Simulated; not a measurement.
# Run report: Cu₃Au, single-point calculation

- system: Cu₃Au (Pm-3m, 4 atoms in the cell)
- method: DFT PBE, scalar-relativistic, plane waves, PAW, no spin polarisation

The structure derives from an entry of the Crystallography Open Database.

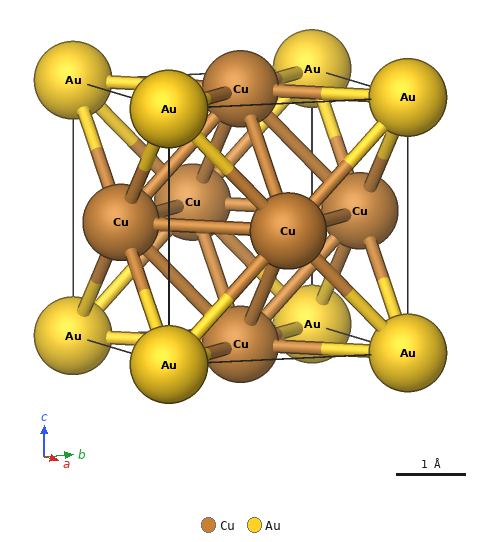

The input geometry (ball-and-stick view of the cell of the calculation, seen slightly off an axis).

The input
```yaml
crystal:
  lattice:
    - [3.74, 0.0, 0.0]
    - [0.0, 3.74, 0.0]
    - [0.0, 0.0, 3.74]
  atoms:
    - { symbol: Cu, position: [0.0, 0.5, 0.5] }
    - { symbol: Cu, position: [0.5, 0.0, 0.5] }
    - { symbol: Cu, position: [0.5, 0.5, 0.0] }
    - { symbol: Au, position: [0.0, 0.0, 0.0] }
basis:
  ecutwfc: 420
kpoints:
  mp_grid: { grid: [12, 12, 12] }
hamiltonian:
  xc: pbe
scf:
  occupations: { method: gaussian, width: 0.1 }
output:
  forces: true
  stress: true
  eigenvalues: true
  populations: true
```

Launched with:
```bash
dft run input.yaml --threads 1 --pin off --max-ram 2560MiB --backend cpu --events-out ev --progress --plain --runs-dir out
```

What the program printed
```
Engine: dft, aarch64-unknown-linux-gnu
Pseudopotentials: kind: paw
Pseudopotential: Cu, paw, valence charge 19, recommended cutoff 420 eV (normal), Cu.paw
Pseudopotential: Au, paw, valence charge 19, recommended cutoff 420 eV (normal), Au.paw
Functional definition: PBE
  parameter kappa = 0.804
  parameter beta = 0.06672455060314922
  exchange = pbe_x(kappa = kappa, mu = beta*pi^2/3)
  correlation = pbe_c(beta = beta)
Crystal: 4 atoms, lattice volume = 52.314 Å³
Basis set: ecut = 420 eV, 1021 PW (Γ), exchange–correlation on 50×50×50 points (8 copies of the dense FFT grid, shifted against one another)
Bands: 46, of which v1, the nominal top of the filled ones, is band 38 counted from 1 (37 counted from 0)
Symmetry: 48 space group operations
Space group: Pm-3m (ITA 221), of the structure as read, at distance tolerance 3.7e-5 Å
k-points: 84 of 1728
Non-local potential: Cu, projectors of the file, l = 0: 3, l = 1: 2, l = 2: 3, l = 3: 1
Non-local potential: Au, projectors of the file, l = 0: 3, l = 1: 2, l = 2: 2, l = 3: 1
PAW form: soft (Blöchl's): semilocal exchange-correlation on the pseudo side does not see the compensation charge
PAW one-centre angular grid: Cu, 590 points (default); XC on 64 Gauss nodes
PAW one-centre angular grid: Au, 590 points (default); XC on 64 Gauss nodes
Initial density: superposition of atomic densities (neutral atoms: chi_scale 0, normalization atom), corrected by the library's trained network
Initial wavefunctions: pseudopotential atomic-orbital guess
Functional: x = pbe(κ = 0.804, μ = 0.2195149727645171), c = pbe(β = 0.06672455060314922)
SCF iter   1: F=—  HF=-33024.989945 eV  |F-HF|=—  |Δ(HF+E_count)|=         —  Δρ=1.44e-3  dr2=7.53e-4  ethr=1.77e-3  ⟨swp⟩=5.4  Hψ=12526  notcnv=0  defer=78
preconditioner: auto → Kerker (q_TF=auto, 2.904 Å⁻¹)  [metal: Δε(μ)=0.095 eV  Ē_g=10.572 eV  σ=0.100 eV  W_gap=0.47  n_scr=18 (ndim 8)  ℏωp=34.1 eV  f_vac=0.000  D(μ)=0.91/eV (n_scr^D=6)]
SCF iter   2: F=—  HF=-33024.990456 eV  |F-HF|=—  |Δ(HF+E_count)|=   5.11e-4  Δρ=7.68e-4  dr2=2.36e-4  ethr=9.91e-7  ⟨swp⟩=2.2  Hψ=7632  notcnv=0  defer=91
SCF iter   3: F=—  HF=-33024.990558 eV  |F-HF|=—  |Δ(HF+E_count)|=   1.03e-4  Δρ=3.81e-4  dr2=8.30e-5  ethr=3.10e-7  ⟨swp⟩=2.0  Hψ=5353  notcnv=0  defer=91
SCF iter   4: F=—  HF=-33024.990531 eV  |F-HF|=—  |Δ(HF+E_count)|=   2.72e-5  Δρ=1.13e-4  dr2=1.01e-5  ethr=1.09e-7  ⟨swp⟩=2.1  Hψ=5108  notcnv=0  defer=91
SCF iter   5: F=—  HF=-33024.990529 eV  |F-HF|=—  |Δ(HF+E_count)|=   2.54e-6  Δρ=3.54e-5  dr2=1.31e-6  ethr=1.33e-8  ⟨swp⟩=2.0  Hψ=4890  notcnv=0  defer=91
SCF iter   6: F=—  HF=-33024.990528 eV  |F-HF|=—  |Δ(HF+E_count)|=   2.42e-7  Δρ=1.48e-5  dr2=1.48e-7  ethr=1.72e-9  ⟨swp⟩=2.2  Hψ=5170  notcnv=0  defer=91
SCF iter   7: F=-33024.990528 eV  HF=-33024.990528 eV  |F-HF|=7.13e-9  |Δ(HF+E_count)|=   8.16e-9  Δρ=4.76e-6  dr2=1.17e-8  ethr=1.32e-10  ⟨swp⟩=8.1  Hψ=15465  notcnv=0
SCF 1 converged in 7 iterations: F = -33024.990528 eV  dr2 = 1.17e-8
  greatest PAW one-centre occupation: 1.000 electrons in one spin orbital (limit 2), on the Au atom at site 3 (counted from 0), in its partial waves of l = 0
SCF converged after 7 iterations
Free energy (F): -33024.990528 eV
Harris-Foulkes:  -33024.990528 eV  (|F-HF|=7.13e-9)
Internal energy: -33024.985983 eV  (E = F + TS)
E sigma→0 (E₀):  -33024.988256 eV
Entropy (-TS):   -0.004546 eV (-1.136 meV/atom)
Fermi energy:    18.256099 eV
--- Per-component energies (eV) ---
  E_band       = -1253.476295
  E_kinetic    = 1504.949550
  E_local      = -14015.332389  (includes V_loc(G=0)·N_el)
  E_nonlocal   = 1249.636673
  E_hartree    = 6178.743795
  E_xc         = -496.912921
  E_vxc        = -622.324517  (∫ρ·V_xc dr)
  E_paw        = -14700.960304  (= ΣΔE_a)
  E_vpaw       = -1727.900871  (= ΣTr[D̂ρ^β])
  E_aug_tail   = 0.002033  (compensation charges beyond the density's cutoff)
  E_ewald      = -12745.112420
  E_smearing   = -0.004546  (= −TS)
  E_closure    = 0.000000  (closes the sum)
  Σ components = -33024.990528   (vs F -33024.990528, Δ=0.00e0)
--- Forces (eV/Å), atoms counted from 1 ---
  atom   1  Cu     0.00000000     0.00000000    -0.00000000
  atom   2  Cu     0.00000000    -0.00000000     0.00000000
  atom   3  Cu    -0.00000000    -0.00000000    -0.00000000
  atom   4  Au    -0.00000000    -0.00000000     0.00000000
  max |Σ_I F_I| component: 7.97e-29 eV/Å
--- Stress (GPa, compression-positive) ---
        4.995040       0.000000      -0.000000
        0.000000       4.995040       0.000000
        0.000000       0.000000       4.995040
  P = ⅓ Tr σ = 4.9950 GPa (49.950 kbar)
--- Band table (eV; the first three rows and the last of 84) ---
  k-point 0: bands = ["-94.2264", "-94.2181", "-94.2181", "-87.8444", "-51.6267", "-51.6267", "-51.6267", "-51.5998", "-51.5998", "-51.5998", "-51.5770", "-51.5770", "-51.5770", "-39.2678", "-39.2678", "-39.2678", "8.4714", "11.7545", "11.7545", "12.5953", "12.5953", "12.5953", "13.6145", "15.0800", "15.0800", "15.0800", "15.9503", "15.9503", "16.5480", "16.5909", "16.5909", "16.6997", "16.6997", "16.6997", "16.8435", "16.8435", "16.8435", "19.4281", "19.4281", "19.4281", "24.2507", "25.7696", "25.7696", "29.2074", "29.2074", "29.2074"]
  k-point 1: bands = ["-94.2263", "-94.2182", "-94.2181", "-87.8444", "-51.6262", "-51.6262", "-51.6259", "-51.5999", "-51.5999", "-51.5998", "-51.5778", "-51.5773", "-51.5773", "-39.2682", "-39.2678", "-39.2678", "8.5558", "11.7865", "11.7958", "12.6128", "12.6159", "12.6159", "13.6352", "15.0569", "15.0966", "15.0966", "15.9214", "15.9605", "16.5242", "16.5545", "16.5709", "16.5772", "16.5772", "16.6998", "16.7365", "16.7365", "16.8433", "18.9314", "19.6990", "19.6990", "24.4866", "25.7394", "26.1891", "29.0657", "29.1566", "29.1566"]
  k-point 2: bands = ["-94.2259", "-94.2185", "-94.2181", "-87.8444", "-51.6249", "-51.6249", "-51.6235", "-51.6002", "-51.6002", "-51.5998", "-51.5803", "-51.5783", "-51.5783", "-39.2690", "-39.2679", "-39.2679", "8.8054", "11.8769", "11.9070", "12.6623", "12.6757", "12.6757", "13.6931", "14.9924", "15.1435", "15.1435", "15.8338", "15.9902", "16.1876", "16.1876", "16.4383", "16.4489", "16.5318", "16.6019", "16.6019", "16.6999", "16.8429", "17.8650", "20.3575", "20.3575", "24.7676", "25.6530", "27.4432", "28.7320", "28.7509", "28.7509"]
  k-point 83: bands = ["-94.2209", "-94.2209", "-94.2209", "-87.8443", "-51.6381", "-51.6242", "-51.6242", "-51.6242", "-51.5828", "-51.5828", "-51.5828", "-51.5771", "-51.5771", "-39.2710", "-39.2710", "-39.2710", "11.6993", "11.6993", "11.6993", "12.8497", "13.7511", "13.7511", "15.0086", "15.0086", "15.0086", "15.2949", "15.2949", "15.2949", "16.5697", "16.5697", "16.5697", "16.5909", "16.5909", "16.6262", "16.6262", "16.6262", "17.0710", "17.1076", "17.1076", "17.1076", "20.7298", "22.3679", "22.3679", "22.3679", "36.4010", "36.4010"]
--- Löwdin populations: 4 sites ---
  site symbol       q [e]
     0     Cu     18.8176
     1     Cu     18.8176
     2     Cu     18.8176
     3     Au     18.8739
  spilling = 0.008858 (of n_electrons = 76.000000)
```

File populations.tsv
```
# site	symbol	l	j	q
# orbitals = lowdin
# n_electrons = 76.000000
# spilling = 0.008858
0	Cu	0_3S	-	1.997106
0	Cu	0_4S	-	1.019374
0	Cu	1_3P	-	5.999322
0	Cu	2_3D	-	9.801822
1	Cu	0_3S	-	1.997106
1	Cu	0_4S	-	1.019374
1	Cu	1_3P	-	5.999322
1	Cu	2_3D	-	9.801822
2	Cu	0_3S	-	1.997106
2	Cu	0_4S	-	1.019374
2	Cu	1_3P	-	5.999322
2	Cu	2_3D	-	9.801822
3	Au	0_5S	-	1.988827
3	Au	0_6S	-	1.174072
3	Au	1_5P	-	5.997168
3	Au	2_5D	-	9.713866
```

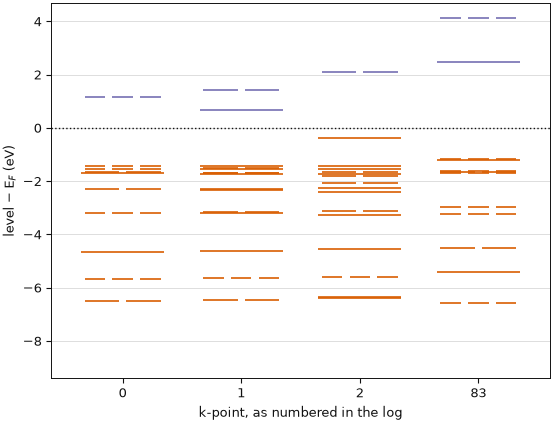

Kohn–Sham levels near the Fermi level (dotted) at the few k-points that the log prints; levels within 0.02 eV of each other stand side by side. The system is metallic on the full mesh.

Summary

| quantity | value |
| --- | --- |
| outcome | converged |
| space group (tolerance 0.01 Å) | Pm-3m (221) |
| electrons treated | 76 |
| free energy | −33024.9905 eV |
| Fermi energy | 18.256 eV |
| gap on the k-point mesh | none (metallic) |
| pressure | 5.00 GPa |
| largest force (length of the vector) | under 0.001 eV/Å |
| hardware | 1 thread of an Arm (aarch64) CPU, shared host |
| wall time | 16 s |
| peak memory | 0.42 GiB |

Spin–orbit coupling is left out, which matters for Au.
